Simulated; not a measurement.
# The substitutional impurity Re_W in Na2WO4 (Fd-3m) at charge +1, part 2 of 2

One charge state (+1) of a substitutional impurity in Na2WO4 (Fd-3m), run in a cell of 56 host atoms with 1 W taken out and 1 Re put in.

Plane-wave PAW DFT, PBEsol; relaxation and single points of a defect supercell at fixed charge in a uniform background.

So far: The structure; Geometry, PBEsol.

### Step 3. Single point

Level of this step: plane-wave PAW DFT, PBEsol; single point of a charged defect supercell on the structure relaxed with PBEsol.

This run also reports how far each state near the gap is spread.

qp1.point/input.yaml

```yaml
crystal:
  checkpoint: "../qp1.relax.run"
  host: checkpoint
total_charge: 1
basis:
  ecutwfc: 420
  xc_grid: 2
hamiltonian:
  xc: pbesol
kpoints:
  mp_grid: { grid: [1, 1, 1] }
scf:
  occupations: { method: fermi_dirac, width: 0.01 }
  max_iter: 60
output:
  forces: true
  eigenvalues: true
  charged_corrections:
    epsilon: 2.87
    static_epsilon: 6.09
    defect_position: [0.5, 0.5, 0.5]
  eigenstates: { localisation: true }
  populations: true
checkpoint:
  read: "../qp1.relax.run"
  write: "../qp1.point.run"
  compress: false
  write_wavefunctions: false
  write_every: 100000
```

Launch:

```sh
$ dft run input.yaml --threads 4 --pin off --max-ram 6594MiB --backend cpu --events-out ev --progress --plain --runs-dir out
```

Numbers of over 12 decimals in the logs are rounded to 6 here.

The log of the run:

```text
[...]
crystal.checkpoint: the structure is that of <dir>, a `relax` run, at its step 4: its result, under pbesol at a charge of 1 e; 56 atoms read, 0 with a starting moment; crystal.structure_sha256 for this input is
[...]
Crystal: 56 atoms, lattice volume = 755.835 Å³
Basis set: ecut = 420 eV, 14771 PW (Γ), exchange–correlation on 128×128×128 points (8 copies of the dense FFT grid, shifted against one another)
Bands: 280, of which v1, the nominal top of the filled ones, is band 224 counted from 1 (223 counted from 0)
Symmetry: 1 space group operations
[...]
k-points: 1
[...]
Stability of the state it starts from, as read at its close in the unpolarized treatment: not read negative (Ritz values of 1 − χ₀K, real part plus size of imaginary part, from 0.99 to 1.2, by its mixing steps under no symmetry)
[...]
iter 1 solved again at ethr=3.52e-10 eV; its pass at ethr=3.10e-3 eV (dr2=1.58e-6 eV) is discarded
[...]
SCF iter   5: F=-124138.394359 eV  HF=-124138.394359 eV  |F-HF|=2.10e-8  |Δ(HF+E_count)|=   4.47e-8  Δρ=2.77e-6  dr2=4.02e-8  ethr=2.23e-11  ⟨swp⟩=3.0  Hψ=719  notcnv=0
SCF 1 converged in 5 iterations: F = -124138.394359 eV  dr2 = 4.02e-8
[...]
SCF converged after 5 iterations
Free energy (F): -124138.394359 eV
[...]
Internal energy: -124138.394359 eV  (E = F + TS)
E sigma→0 (E₀):  -124138.394359 eV
Fermi energy:    6.114366 eV
[...]
--- Forces (eV/Å), atoms counted from 1 ---
  atom   1  Na    -0.00126343    -0.00129189     0.00009488
  atom   2  Na     0.00033459     0.00027840     0.00014883
  [... 21 atoms left out ...]
  atom  24  Re     0.00024688    -0.00001469    -0.00109012
  atom  25  O      0.00070437     0.00195670    -0.00086468
  [... 3 atoms left out ...]
  atom  29  O      0.00250985     0.00116135    -0.00073408
  [... 4 atoms left out ...]
  atom  34  O      0.00234409     0.00002088     0.00006332
  [... 1 atom left out ...]
  atom  36  O      0.00018685     0.00014335    -0.00209843
  atom  37  O      0.00071752     0.00005765    -0.00325038
  [... 4 atoms left out ...]
  atom  42  O     -0.00330094     0.00432978     0.00465555
  [... 4 atoms left out ...]
  atom  47  O      0.00491847    -0.00457481     0.00398173
  [... 4 atoms left out ...]
  atom  52  O      0.00455368     0.00433249    -0.00434181
  atom  53  O     -0.00362789    -0.00430861    -0.00481217
  [... 3 atoms left out ...]
  max |Σ_I F_I| component: 3.69e-5 eV/Å
--- Charged-cell corrections in eV (Makov–Payne, q = +1.000 e, ε = 2.870 of the electrons, 6.090 with the ions) ---
[...]
E_corr1          = +0.781392  (monopole, q²α_M/2εL)
  F Makov-Payne    = n/a  (the rows are of the electrons' constant alone; dft place-levels tells what screens the charge)
[...]
--- Band table (eV) ---
[...]
--- Löwdin populations: 56 sites ---
  site symbol       q [e]
     0     Na      8.2607
     1     Na      8.2615
  [... 21 atoms left out ...]
    23     Re     13.0546
    24      O      6.7381
  [... 3 atoms left out ...]
    28      O      6.7380
  [... 4 atoms left out ...]
    33      O      6.7381
  [... 1 atom left out ...]
    35      O      6.7381
    36      O      6.7380
  [... 4 atoms left out ...]
    41      O      6.5842
  [... 4 atoms left out ...]
    46      O      6.5842
  [... 4 atoms left out ...]
    51      O      6.5840
    52      O      6.5844
  [... 3 atoms left out ...]
  spilling = 0.004581 (of n_electrons = 448.000000)
```

Run time: 4.7 s. Hardware: 4 threads of Arm Neoverse V2, shared host; peak memory 0.96 GiB; 17 s of CPU time.

States next to the filling edge at the first k-point, on the run's own zero (eigenstates.tsv). The participation number counts the atoms that a state is spread over, of 56; bands count from 0.

| spin | band | energy (eV) | occupation | participation | largest share on | share |
| --- | --- | --- | --- | --- | --- | --- |
| both | 218 | 4.390 | 2.00 | 15.1 | O40 | 0.12 |
| both | 219 | 4.390 | 2.00 | 17.2 | O40 | 0.11 |
| both | 220 | 4.391 | 2.00 | 14.6 | O33 | 0.12 |
| both | 221 | 4.454 | 2.00 | 21.3 | O51 | 0.07 |
| both | 222 | 4.454 | 2.00 | 23.5 | O56 | 0.07 |
| both | 223 | 4.454 | 2.00 | 22.4 | O54 | 0.08 |
| both | 224 | 7.770 | 0.00 | 3.6 | Re24 | 0.47 |
| both | 225 | 7.770 | 0.00 | 3.6 | Re24 | 0.47 |
| both | 226 | 9.355 | 0.00 | 53.1 | Re24 | 0.03 |
| both | 227 | 9.441 | 0.00 | 5.1 | Re24 | 0.39 |
| both | 228 | 9.441 | 0.00 | 5.1 | Re24 | 0.39 |

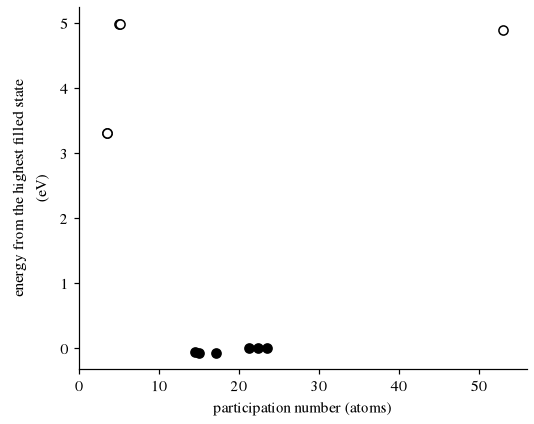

States next to the filling edge at the first k-point: energy against spread. Filled marks are occupied, open marks empty.

Under PBEsol at the zone centre alone, the highest filled state is spread over 22 of 56 atoms, and the lowest empty one, 3.32 eV above it, is spread over 4 of 56 atoms.

Löwdin populations of the atoms near the centre, and their excess over far atoms of the same element, which can also hold differences between inequivalent host sites (the log counts sites from 0):

| atom | distance from the centre (Å) | electrons | excess |
| --- | --- | --- | --- |
| Re24 | 0.01 | 13.055 | - |
| O42 | 1.73 | 6.584 | -0.148 |
| O47 | 1.73 | 6.584 | -0.148 |
| O53 | 1.74 | 6.584 | -0.148 |
| O52 | 1.74 | 6.584 | -0.148 |
| O37 | 3.68 | 6.738 | 0.006 |
| O29 | 3.68 | 6.738 | 0.006 |
| O36 | 3.68 | 6.738 | 0.006 |

From the caveats of place-levels on the PBEsol run of this state at the zone centre alone, each cut to its opening words:

- charge +1: how wide its charge is, is not read beside other atoms or cores, and a band state would take no correction
- charge +1: its only k-point is the zone centre, where a defect's energies can be off by tenths of an eV or more
- charge +1: a level lies in a band, but no band-filling correction could be formed, because of charge -2: the change also turns a spin, or the two runs' moments point [...]
- charge +1: its displacements don't fall off away from the defect: farther atoms stand 0.04 Å off the host's places

### Step 4. Summary of results

| Quantity | Value |
| --- | --- |
| charge | +1 |
| total moment | none, the run has no spin polarisation |
| energy gained in the first finished relaxation of this state as set up | 1.81 eV, from the randomly displaced start |
| largest displacement from the ideal sites | 0.08 Å |
| neighbours of Re24 | O 1.73, O 1.73, O 1.73, O 1.73, O 3.69, O 3.69, O 3.69, O 3.69, O 3.69, O 3.69, O 3.69, O 3.69, O 3.69, O 3.69 Å |
| correction by place-levels, image charge and alignment (PBEsol) | 0.35 eV |
| move of Re24 off its site | 0.00 Å |
| highest filled state at the first k-point | spread over 22 of 56 atoms |
| lowest empty state at the first k-point | 3.32 eV above it, spread over 4 of 56 atoms |

**Reading.** At charge +1 the cell relaxes by 1.81 eV from its start (a figure that depends in part on that start) in its first finished relaxation; after the last one (PBEsol) atoms stand up to 0.08 Å from the ideal sites; at the first k-point the highest filled state is spread over 22 of 56 atoms and the lowest empty one lies 3.32 eV above it. place-levels (PBEsol) holds charge +1 at 0 μB, and puts (+1/0) at 3.30 eV above the valence top, with a gap of 4.98 eV. The energy fell by 1.812 eV from the randomly displaced start; against the sites as typed, Na4 ends farthest off, by 0.08 Å, once the mean shift is taken out. Keep in mind: sampling at the zone centre alone can move energies of charged and open-shell states by tenths of an eV or more in cells of this size; PBEsol makes the gap too small and tends to spread out bound carriers; spin–orbit coupling, which can matter with heavy atoms, is left out.

[Logs are printed without paths, hosts, clocks, repeated set-up lines and the standing remarks that a program may print on its own settings, such as how far it seeks lower states.]

[Hosts, paths, dates, database ids (printed as entryN), source tags and the programs' standing remarks are cut or masked in the printed files.]

[A defect's name tells the site on which it was built; relaxed atoms can leave that site.]

[For some hosts the program warned that the k-mesh of the response run may be too coarse for force constants and the static dielectric constant; such warnings are not shown here.]
